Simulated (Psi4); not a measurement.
# CH2N2 (cyanamide): PBE/def2-TZVP

What is the vertical singlet–triplet gap of CH2N2 (cyanamide) at PBE/def2-TZVP? 

The results are computed with Psi4 1.11.

**What was measured.**

NIST CCCBDB quotes, for the gas: dipole moment 4.32 D.

How close the calculation comes is told below.

## (1) The structure to begin with

CH2N2 has 5 atoms, charge 0, and is taken as a singlet. As SMILES, `N#CN`. The coordinates come from a PBE0-D4/def2-TZVP relaxation.

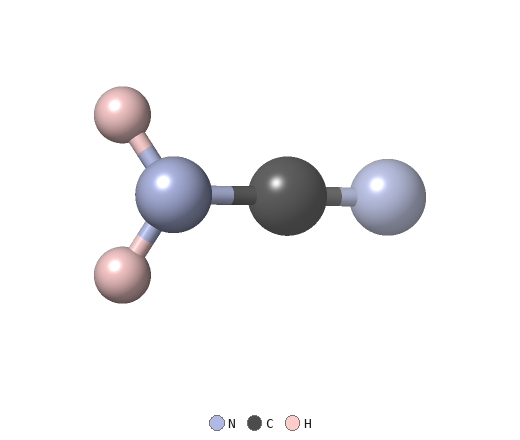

The structure, seen from a chosen angle (nitrogen light blue, carbon dark grey, hydrogen pink).

## (2) Energy and forces at PBE/def2-TZVP

ch2n2.inp reads:

```
memory 2.2 GB

molecule {
  0 1
  N      0.447810    -1.270520     1.345510
  C      0.216740    -0.523780     0.496350
  N     -0.007960     0.313840    -0.518670
  H     -0.900000     0.205110    -0.976640
  H      0.243420     1.275350    -0.346570
  units angstrom
  symmetry c1
  no_reorient
  no_com
}

set globals {
  basis                def2-TZVP
  puream               true
  e_convergence        1e-09
  d_convergence        1e-08
  scf_type             pk
  dft_radial_points    99
  dft_spherical_points 590
}

e, wfn = gradient('pbe', return_wfn=True)
oeprop(wfn, 'WIBERG_LOWDIN_INDICES', 'LOWDIN_CHARGES', 'MAYER_INDICES')
```

The run is started by

```
$ psi4 -i ch2n2.inp -o ch2n2.out -n 1
```

ch2n2.out:

```text
[...]
  Running in c1 symmetry.
[...]
  Nuclear repulsion =   59.596520300164052
[...]
  Multiplicity = 1
[...]
  Nalpha       = 11
  Nbeta        = 11
[...]
    Number of basis functions: 105
[...]
   @RKS iter   1:  -148.30699448561168   -1.11516e-01   8.89268e-03 DIIS/ADIIS
[...]
   @RKS iter  11:  -148.67215704289444   -6.66773e-11   4.50605e-09 DIIS
[...]
    Orbital Energies [Eh]
    ---------------------
    Doubly Occupied:
       1A    -14.047845     2A    -13.966926     3A     -9.938286
       4A     -0.893704     5A     -0.807779     6A     -0.555715
       7A     -0.519448     8A     -0.363424     9A     -0.307336
      10A     -0.300151    11A     -0.243310
[...]
  @RKS Final Energy:  -148.67215704289444
   => Energetics <=
    Nuclear Repulsion Energy =             59.5965203001640518
    One-Electron Energy =                -318.5039612226539134
    Two-Electron Energy =                 130.0155106041047191
    DFT Exchange-Correlation Energy =     -19.7802267245093155
    Empirical Dispersion Energy =           0.0000000000000000
    VV10 Nonlocal Energy =                  0.0000000000000000
    Total Energy =                       -148.6721570428944403
[...]
 Multipole Moments:
 ------------------------------------------------------------------------------------
     Multipole            Electronic (a.u.)      Nuclear  (a.u.)        Total (a.u.)
 ------------------------------------------------------------------------------------
 L = 1.  Multiply by 2.5417464519 to convert [e a0] to [Debye]
 Dipole X            :         -7.6691064            7.0350913           -0.6340151
 Dipole Y            :         17.1114861          -15.7961829            1.3153032
 Dipole Z            :        -15.1484434           14.0647969           -1.0836465
 Magnitude           :                                                    1.8183199
[...]
  -Total Gradient:
     Atom            X                  Y                   Z
    ------   -----------------  -----------------  -----------------
       1       -0.006696990439     0.021054026127    -0.023608781898
       2        0.005151236233    -0.015471682742     0.016929875372
       3       -0.003410165496     0.001555115715     0.003531794213
       4        0.006582566633     0.000270350333     0.003835251583
       5       -0.001626539127    -0.007408028481    -0.000687962800
[...]
```

Run time: 28 s. Hardware: 1 thread of AMD EPYC 7R43 (Zen 3), shared host; peak memory 0.82 GiB.

## (3) The triplet: the energy at UPBE/def2-TZVP

run.py reads:

```python
import psi4

psi4.set_memory('2200 MB')
psi4.set_num_threads(1)
psi4.core.set_output_file('psi4.out', False)

mol = psi4.geometry("""
0 3
N      0.84623826    -2.40093484     2.54264540
C      0.40957924    -0.98980075     0.93796556
N     -0.01504222     0.59307165    -0.98014425
H     -1.70075351     0.38760173    -1.84558212
H      0.45999713     2.41006221    -0.65492238
units bohr
symmetry c1
no_reorient
no_com
""")

psi4.set_options({
    'basis': 'def2-TZVP',
    'reference': 'uks',
    'puream': True,
    'e_convergence': 1e-09,
    'd_convergence': 1e-08,
    'scf_type': 'pk',
    'dft_radial_points': 99,
    'dft_spherical_points': 590,
    'maxiter': 100,
})

result, w = psi4.energy('pbe', return_wfn=True)
print(f'total energy {result:.8f} hartree = {result * 27.211386:.5f} eV')
for k, v in sorted(psi4.core.scalar_variables().items()):
    print(f'{k:45s} {v:18.10f}')
```

The run is started by

```
$ python run.py
```

psi4.out:

```text
[...]
  Running in c1 symmetry.
[...]
  Nuclear repulsion =   59.596520266627017
[...]
  Multiplicity = 3
[...]
  Nalpha       = 12
  Nbeta        = 10
[...]
    Number of basis functions: 105
[...]
   @UKS iter   1:  -148.08050967976644    1.14969e-01   8.20512e-03 DIIS/ADIIS
[...]
   @UKS iter  47:  -148.45136660705697   -5.96856e-13   6.76364e-09 DIIS
[...]
   @S^2 Observed:                2.006478161E+00
[...]
    Orbital Energies [Eh]
    ---------------------
    Alpha Occupied:
       1A    -14.120250     2A    -14.026872     3A     -9.970249
       4A     -0.944774     5A     -0.877040     6A     -0.598002
       7A     -0.555778     8A     -0.434258     9A     -0.361232
      10A     -0.348977    11A     -0.328640    12A     -0.053936
    Alpha Virtual:
      13A     -0.048843    14A     -0.019584    15A      0.027821
      16A      0.061155    17A      0.155688    18A      0.169264
      19A      0.189784    20A      0.201563    21A      0.261245
      22A      0.293941    23A      0.325515    24A      0.329533
      25A      0.381220    26A      0.384428    27A      0.426350
[...]
  @UKS Final Energy:  -148.45136660705697
   => Energetics <=
    Nuclear Repulsion Energy =             59.5965202666270173
    One-Electron Energy =                -317.3338077259082866
    Two-Electron Energy =                 129.0175330777261422
    DFT Exchange-Correlation Energy =     -19.7316122255018236
    Empirical Dispersion Energy =           0.0000000000000000
    VV10 Nonlocal Energy =                  0.0000000000000000
    Total Energy =                       -148.4513666070569684
[...]
 Multipole Moments:
 ------------------------------------------------------------------------------------
     Multipole            Electronic (a.u.)      Nuclear  (a.u.)        Total (a.u.)
 ------------------------------------------------------------------------------------
 L = 1.  Multiply by 2.5417464519 to convert [e a0] to [Debye]
 Dipole X            :         -6.9781511            7.0350913            0.0569402
 Dipole Y            :         16.7091054          -15.7961829            0.9129225
 Dipole Z            :        -14.5619621           14.0647969           -0.4971652
 Magnitude           :                                                    1.0410778
[...]
```

Standard output:

```text
total energy -148.45136661 hartree = -4039.56744 eV
CURRENT ENERGY                                   -148.4513666071
CURRENT REFERENCE ENERGY                         -148.4513666071
DD SOLVATION ENERGY                                 0.0000000000
DFT FUNCTIONAL TOTAL ENERGY                      -148.4513666071
DFT TOTAL ENERGY                                 -148.4513666071
DFT VV10 ENERGY                                     0.0000000000
DFT XC ENERGY                                     -19.7316122255
GRID ELECTRONS ALPHA                               12.0000000095
GRID ELECTRONS BETA                                 9.9999999911
GRID ELECTRONS TOTAL                               22.0000000006
NUCLEAR REPULSION ENERGY                           59.5965202666
ONE-ELECTRON ENERGY                              -317.3338077259
PCM POLARIZATION ENERGY                             0.0000000000
PE ENERGY                                           0.0000000000
SCF ITERATION ENERGY                             -148.4513666071
SCF ITERATIONS                                     47.0000000000
SCF TOTAL ENERGY                                 -148.4513666071
TWO-ELECTRON ENERGY                               129.0175330777
XC GRID RADIAL POINTS                              99.0000000000
XC GRID SPHERICAL POINTS                          590.0000000000
XC GRID TOTAL POINTS                           279816.0000000000
```

Wall time 1.8 min (1 thread of AMD EPYC 7R43 (Zen 3), shared host); peak memory 0.82 GiB.

## (4) What came out

At PBE/def2-TZVP:

| quantity | value |
| --- | --- |
| singlet: total energy | -148.67216 Eh |
| singlet: dipole moment | 4.62 D |
| singlet: HOMO energy | -6.62 eV |
| singlet: LUMO energy | -0.67 eV |
| singlet: HOMO–LUMO gap | 5.95 eV |
| singlet: largest force on an atom | 1.663 eV/Å |
| triplet: total energy | -148.45137 Eh |
| triplet: dipole moment | 2.65 D |
| triplet: HOMO energy (highest over α and β) | -1.47 eV |
| triplet: ⟨S²⟩ | 2.006 |
| vertical energy of the triplet above the singlet | 6.008 eV |

**Reading.** At this shape the triplet lies 6.01 eV (139 kcal/mol) above the singlet. The largest force (singlet) is 1.66 eV/Å: the shape isn't a stationary point for this species at this level. At PBE/def2-TZVP: Experiment gives 4.32 D for the dipole moment (NIST CCCBDB), so the computed value is 0.30 D (7 %) too high.
